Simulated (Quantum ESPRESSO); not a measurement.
## GaAs (F-43m): modes at Γ and the response to a field

Which modes does GaAs (F-43m) have at the zone centre?

Program: Quantum ESPRESSO 7.5. Level of theory: DFT LDA, scalar-relativistic, plane waves, GBRV ultrasoft pseudopotentials. Results are calculated unless marked as measured.

### 1. Starting point

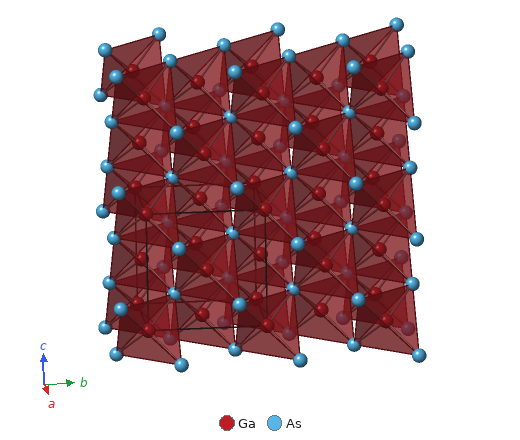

The starting structure, seen slightly off an axis (gallium red, arsenic blue). 1×2×2 cells are drawn. This picture shows the conventional cell, with its axes. Some periodic images of atoms are drawn too.

Structure file:

```cif
data_structure
_symmetry_space_group_name_H-M 'F-43m'
_symmetry_Int_Tables_number 216
_cell_length_a 5.6537
_cell_length_b 5.6537
_cell_length_c 5.6537
_cell_angle_alpha 90.000
_cell_angle_beta 90.000
_cell_angle_gamma 90.000
_cell_volume 180.72
loop_
_atom_site_label
_atom_site_type_symbol
_atom_site_symmetry_multiplicity
_atom_site_Wyckoff_symbol
_atom_site_fract_x
_atom_site_fract_y
_atom_site_fract_z
_atom_site_occupancy
Ga1 Ga 4 a 0.00000 0.00000 0.00000 1
As1 As 4 d 0.25000 0.25000 0.75000 1
```

### 2. A probe with smearing

Before anything dear is run, a loose run with smearing shows whether this is a metal and how far the cell is from rest.

probe.in reads:

```
 &control
    calculation='scf',
    prefix='x',
    outdir='./tmp',
    pseudo_dir='./pseudo',
    tprnfor=.true.,
    tstress=.true.,
    verbosity='high',
 /
 &system
    ibrav=2,
    celldm(1)=10.68394459,
    nat=2,
    ntyp=2,
    ecutwfc=50.0,
    ecutrho=400.0,
    occupations='smearing',
    smearing='gaussian',
    degauss=0.01,
 /
 &electrons
    conv_thr=1.0d-07,
    mixing_beta=0.7,
    electron_maxstep=100,
 /
ATOMIC_SPECIES
 Ga     69.7230  Ga.upf
 As     74.9216  As.upf
ATOMIC_POSITIONS crystal
 Ga     0.000000000   0.000000000   0.000000000
 As     0.250000000   0.250000000   0.250000000
K_POINTS automatic
 6 6 6 0 0 0
```

Launch:

```sh
$ OMP_NUM_THREADS=1 mpirun -n 4 pw.x -nk 4 -in probe.in > probe.out
```

The log of the run:

```text
[banners, grids, parts of the stress and lines that vanish by symmetry left out]
Program PWSCF v.7.5
     bravais-lattice index     =            2
     lattice parameter (alat)  =      10.6839  a.u.
[...]
kinetic-energy cutoff     =      50.0000  Ry
     charge density cutoff     =     400.0000  Ry
     scf convergence threshold =      1.0E-07
[...]
Exchange-correlation= SLA  PZ   NOGX NOGC
                           (   1   1   0   0   0   0   0)
[...]
24 Sym. Ops. (no inversion) found
[...]
(     0          1          0      )
                  (     0          0          1      )
[...]
(  0.0000000  1.0000000  0.0000000 )
                  (  0.0000000  0.0000000  1.0000000 )
[...]
(     1          0         -1      )
                  (     0          0         -1      )
[...]
(  0.0000000  1.0000000  0.0000000 )
[...]
(    -1          0          1      )
                  (    -1          0          0      )
[...]
(  0.0000000  0.0000000  1.0000000 )
                  (  0.0000000 -1.0000000  0.0000000 )
[...]
number of k points=    16  Gaussian smearing, width (Ry)=  0.0100
[...]
End of self-consistent calculation
[...]
the Fermi energy is     7.1527 ev
!    total energy              =    -454.82494452 Ry
[...]
convergence has been achieved in  10 iterations
[...]
atom    1 type  1   force =    -0.00000000   -0.00000000    0.00000000
     atom    2 type  2   force =    -0.00000000   -0.00000000    0.00000000
[...]
Total force =     0.000000     Total SCF correction =     0.000000
[...]
total   stress  (Ry/bohr**3)                   (kbar)     P=      -22.49
[...]
XML data file, charge density, pseudopotentials, collected wavefunctions

   JOB DONE.
```

It took 4.4 s on 4 MPI ranks of Arm Neoverse V2, shared host; 17 s of CPU time.

This step gave:

| Quantity | Value |
| --- | --- |
| volume per atom | 22.59 Å³ |
| pressure | -2.249 GPa |
| gap on the k-mesh | 0.2854 eV |

A gap of 0.29 eV on this mesh is too small to trust, so smearing is kept; the start stands at -2.2 GPa.

### 3. Relaxing the cell and atoms

The relaxation runs at a cutoff a fifth above that of the response, since stress converges more slowly with the basis than frequencies do. Forces and stress are brought to rest with tight thresholds.

relax.in reads:

```
 &control
    calculation='vc-relax',
    prefix='x',
    outdir='./tmp',
    pseudo_dir='./pseudo',
    tprnfor=.true.,
    tstress=.true.,
    forc_conv_thr=2.0d-05,
    etot_conv_thr=1.0d-07,
    nstep=40,
 /
 &system
    ibrav=2,
    celldm(1)=10.68394459,
    nat=2,
    ntyp=2,
    ecutwfc=60,
    ecutrho=480.0,
    occupations='smearing',
    smearing='gaussian',
    degauss=0.002,
 /
 &electrons
    conv_thr=1.0d-11,
    mixing_beta=0.7,
    electron_maxstep=100,
 /
 &ions
 /
 &cell
    press_conv_thr=0.2,
 /
ATOMIC_SPECIES
 Ga     69.7230  Ga.upf
 As     74.9216  As.upf
ATOMIC_POSITIONS crystal
 Ga     0.000000000   0.000000000   0.000000000
 As     0.250000000   0.250000000   0.250000000
K_POINTS automatic
 12 12 12 0 0 0
```

Launch:

```sh
$ OMP_NUM_THREADS=1 mpirun -n 4 pw.x -nk 4 -in relax.in > relax.out
```

The log of the run:

```text
[banners, grids, parts of the stress and lines that vanish by symmetry left out]
[banner, memory and clock lines left out]
Program PWSCF v.7.5

[...]
kinetic-energy cutoff     =      60.0000  Ry
     charge density cutoff     =     480.0000  Ry
     scf convergence threshold =      1.0E-11
[...]
energy convergence thresh.=      1.0E-07
     force convergence thresh. =      2.0E-05
     press convergence thresh. =      2.0E-01
     Exchange-correlation= SLA  PZ   NOGX NOGC
                           (   1   1   0   0   0   0   0)
[...]
24 Sym. Ops. (no inversion) found
[...]
number of k points=    72  Gaussian smearing, width (Ry)=  0.0020
[...]
End of self-consistent calculation
[...]
the Fermi energy is     7.1046 ev
!    total energy              =    -454.82749222 Ry
[...]
convergence has been achieved in  14 iterations
[...]
atom    1 type  1   force =     0.00000000    0.00000000   -0.00000000
     atom    2 type  2   force =     0.00000000    0.00000000    0.00000000
     Total force =     0.000000     Total SCF correction =     0.000000
[...]
total   stress  (Ry/bohr**3)                   (kbar)     P=      -16.38
[...]
number of bfgs steps    =   0
[...]
CELL_PARAMETERS (alat= 10.68394459)
[...]
ATOMIC_POSITIONS (crystal)
Ga              -0.0000000000        0.0000000000        0.0000000000
As               0.2500000000        0.2500000000        0.2500000000
[...]
New effective cutoffs (rho, wfc):  482.39   60.33
[...]
End of self-consistent calculation
[...]
the Fermi energy is     7.2711 ev
!    total energy              =    -454.82772457 Ry
[...]
convergence has been achieved in   6 iterations
[...]
atom    1 type  1   force =    -0.00000000    0.00000000   -0.00000000
     atom    2 type  2   force =     0.00000000    0.00000000    0.00000000
     Total force =     0.000000     Total SCF correction =     0.000000
[...]
total   stress  (Ry/bohr**3)                   (kbar)     P=      -10.75
[...]
number of bfgs steps    =   1
[...]
CELL_PARAMETERS (alat= 10.68394459)
[...]
ATOMIC_POSITIONS (crystal)
Ga              -0.0000000000       -0.0000000000        0.0000000000
As               0.2500000000        0.2500000000        0.2500000000
[...]
New effective cutoffs (rho, wfc):  486.45   60.84
[...]
End of self-consistent calculation
[...]
the Fermi energy is     7.5240 ev
!    total energy              =    -454.82788091 Ry
[...]
convergence has been achieved in   8 iterations
[...]
atom    1 type  1   force =    -0.00000000   -0.00000000   -0.00000000
     atom    2 type  2   force =     0.00000000    0.00000000    0.00000000
     Total force =     0.000000     Total SCF correction =     0.000000
[...]
total   stress  (Ry/bohr**3)                   (kbar)     P=       -1.83
[...]
number of bfgs steps    =   2
[...]
CELL_PARAMETERS (alat= 10.68394459)
[...]
ATOMIC_POSITIONS (crystal)
[...]
New effective cutoffs (rho, wfc):  487.28   60.94
[...]
End of self-consistent calculation
[...]
the Fermi energy is     7.5757 ev
!    total energy              =    -454.82788554 Ry
[...]
convergence has been achieved in   7 iterations
[...]
atom    1 type  1   force =    -0.00000000   -0.00000000   -0.00000000
     atom    2 type  2   force =     0.00000000    0.00000000    0.00000000
     Total force =     0.000000     Total SCF correction =     0.000000
[...]
total   stress  (Ry/bohr**3)                   (kbar)     P=        0.05
[...]
number of bfgs steps    =   3
[...]
small trust_radius: resetting bfgs history
[...]
CELL_PARAMETERS (alat= 10.68394459)
[...]
ATOMIC_POSITIONS (crystal)
[...]
New effective cutoffs (rho, wfc):  487.27   60.94
[...]
End of self-consistent calculation
[...]
the Fermi energy is     7.5752 ev
!    total energy              =    -454.82788554 Ry
[...]
convergence has been achieved in   4 iterations
[...]
atom    1 type  1   force =     0.00000000    0.00000000   -0.00000000
     atom    2 type  2   force =    -0.00000000   -0.00000000   -0.00000000
     Total force =     0.000000     Total SCF correction =     0.000000
[...]
total   stress  (Ry/bohr**3)                   (kbar)     P=        0.03
[...]
bfgs converged in   5 scf cycles and   4 bfgs steps
[...]
End of BFGS Geometry Optimization
     Final enthalpy           =    -454.8278855412 Ry
     File ./tmp/x.bfgs deleted, as requested
[...]
CELL_PARAMETERS (alat= 10.68394459)
[...]
ATOMIC_POSITIONS (crystal)
Ga               0.0000000000       -0.0000000000        0.0000000000
As               0.2500000000        0.2500000000        0.2500000000
[...]
Final scf calculation at the relaxed structure.
[...]
kinetic-energy cutoff     =      60.0000  Ry
     charge density cutoff     =     480.0000  Ry
     scf convergence threshold =      1.0E-13
[...]
press convergence thresh. =      2.0E-01
     Exchange-correlation= SLA  PZ   NOGX NOGC
                           (   1   1   0   0   0   0   0)
[...]
24 Sym. Ops. (no inversion) found
[...]
number of k points=    72  Gaussian smearing, width (Ry)=  0.0020
[...]
End of self-consistent calculation
[...]
the Fermi energy is     7.5753 ev
!    total energy              =    -454.82782496 Ry
[...]
convergence has been achieved in  16 iterations
[...]
atom    1 type  1   force =     0.00000000    0.00000000    0.00000000
     atom    2 type  2   force =     0.00000000    0.00000000    0.00000000
     Total force =     0.000000     Total SCF correction =     0.000000
[...]
total   stress  (Ry/bohr**3)                   (kbar)     P=        0.22
[...]
XML data file, charge density, pseudopotentials, collected wavefunctions
```

Elapsed: 82 s, on 4 MPI ranks; 5.5 min of CPU time.

Relaxation path:

```
step  energy less that of the first step (eV)  largest force (eV/Å)  pressure (GPa)  volume (Å³)
   1                                   0.0000                0.0000           -1.64        45.18
   2                                  -0.0032                0.0000           -1.07        44.80
   3                                  -0.0053                0.0000           -0.18        44.24
   4                                  -0.0054                0.0000            0.01        44.13
   5                                  -0.0054                0.0000            0.00        44.13
   6                                  -0.0045                0.0000            0.02        44.13
```

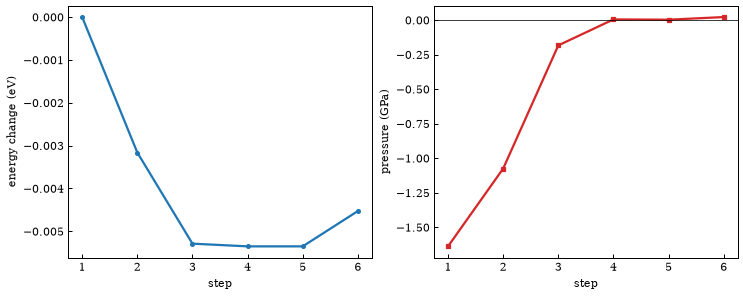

Energy and pressure along the relaxation.

```
conventional cell, symmetrised  before  after  change
                         a (Å)   5.654  5.610  -0.8 %
                         b (Å)   5.654  5.610  -0.8 %
                         c (Å)   5.654  5.610  -0.8 %
              volume (Å³/atom)   22.59  22.07  -2.3 %
```

The relaxed structure:

```
CELL_PARAMETERS angstrom
-2.80481 0.00000 2.80481
0.00000 2.80481 2.80481
-2.80481 2.80481 0.00000
ATOMIC_POSITIONS crystal
Ga 0.00000 0.00000 0.00000
As 0.25000 0.25000 0.25000
```

The last row of the table of steps is pw.x's closing run on a basis chosen anew for the final cell, so its energy can jump.

This step gave:

* volume per atom: 22.07 Å³
* pressure: 0.02200 GPa
* gap on the k-mesh: 0.4665 eV

The volume changes by -2.3 % from the cell with which this run began.

### 4. Self-consistent run for the response

The response is built on this ground state, so it is converged far tighter than an energy would need. Smearing stays on, as the first look found no gap above 0.3 eV.

scf.in reads:

```
 &control
    calculation='scf',
    prefix='x',
    outdir='./tmp',
    pseudo_dir='./pseudo',
    tprnfor=.true.,
    tstress=.true.,
 /
 &system
    ibrav=2,
    celldm(1)=10.60064194,
    nat=2,
    ntyp=2,
    ecutwfc=50.0,
    ecutrho=400.0,
    occupations='smearing',
    smearing='gaussian',
    degauss=0.002,
 /
 &electrons
    conv_thr=1.0d-12,
    mixing_beta=0.7,
    electron_maxstep=100,
 /
ATOMIC_SPECIES
 Ga     69.7230  Ga.upf
 As     74.9216  As.upf
ATOMIC_POSITIONS crystal
 Ga     0.000000000   0.000000000   0.000000000
 As     0.250000000   0.250000000   0.250000000
K_POINTS automatic
 10 10 10 0 0 0
```

Launch:

```sh
$ OMP_NUM_THREADS=1 mpirun -n 4 pw.x -nk 4 -in scf.in > scf.out
```

The log of the run:

```text
[banners, grids, parts of the stress and lines that vanish by symmetry left out]
[banner, memory and clock lines left out]
Program PWSCF v.7.5

[...]
kinetic-energy cutoff     =      50.0000  Ry
     charge density cutoff     =     400.0000  Ry
     scf convergence threshold =      1.0E-12
[...]
Exchange-correlation= SLA  PZ   NOGX NOGC
                           (   1   1   0   0   0   0   0)
[...]
24 Sym. Ops. (no inversion) found
[...]
number of k points=    47  Gaussian smearing, width (Ry)=  0.0020
[...]
End of self-consistent calculation
[...]
the Fermi energy is     7.5761 ev
!    total energy              =    -454.82724612 Ry
[...]
convergence has been achieved in  15 iterations
[...]
atom    1 type  1   force =     0.00000000    0.00000000    0.00000000
     atom    2 type  2   force =     0.00000000    0.00000000    0.00000000
     Total force =     0.000000     Total SCF correction =     0.000000
[...]
total   stress  (Ry/bohr**3)                   (kbar)     P=       -0.31
[...]
XML data file, charge density, pseudopotentials, collected wavefunctions
```

Elapsed: 11 s, on 4 MPI ranks; 45 s of CPU time.

Read from the output:

| Property | Result |
| --- | --- |
| pressure | -0.031 GPa |
| gap on the k-mesh | 0.4663 eV |

The cell stands at -0.031 GPa, close enough for phonons.

### 5. Self-consistent run for the response

The smeared run left no partial occupations, so the cell has a gap; with fixed occupations the field response becomes possible.

Changes to scf.in since step 4:

```diff
@@ -15,5 +15,4 @@
     ecutrho=400.0,
-    occupations='smearing',
-    smearing='gaussian',
-    degauss=0.002,
+    occupations='fixed',
+    nbnd=14,
  /
```

The log of the run:

```text
[banners, grids, parts of the stress and lines that vanish by symmetry left out]
[banner, memory and clock lines left out]
Program PWSCF v.7.5

[...]
kinetic-energy cutoff     =      50.0000  Ry
     charge density cutoff     =     400.0000  Ry
     scf convergence threshold =      1.0E-12
[...]
Exchange-correlation= SLA  PZ   NOGX NOGC
                           (   1   1   0   0   0   0   0)
[...]
24 Sym. Ops. (no inversion) found
[...]
number of k points=    47
[...]
End of self-consistent calculation
[...]
highest occupied, lowest unoccupied level (ev):     7.2743    7.7406
!    total energy              =    -454.82724612 Ry
[...]
convergence has been achieved in  16 iterations
[...]
atom    1 type  1   force =     0.00000000    0.00000000    0.00000000
     atom    2 type  2   force =     0.00000000    0.00000000    0.00000000
     Total force =     0.000000     Total SCF correction =     0.000000
[...]
total   stress  (Ry/bohr**3)                   (kbar)     P=       -0.32
[...]
XML data file, charge density, pseudopotentials, collected wavefunctions
```

Run time: 11 s. Hardware: 4 MPI ranks; 44 s of CPU time.

Read from the output:

```
pressure : -0.032 GPa
```

(Part 1 of 4 ends here.)

[Host names and launcher messages were left out of these logs when they were recorded.]

[Logs are printed without paths, hosts, clocks, repeated set-up lines and the standing remarks that a program may print on its own settings, such as how far it seeks lower states.]

[Hosts, paths, dates, database ids (printed as entryN), source tags and the programs' standing remarks are cut or masked in the printed files.]
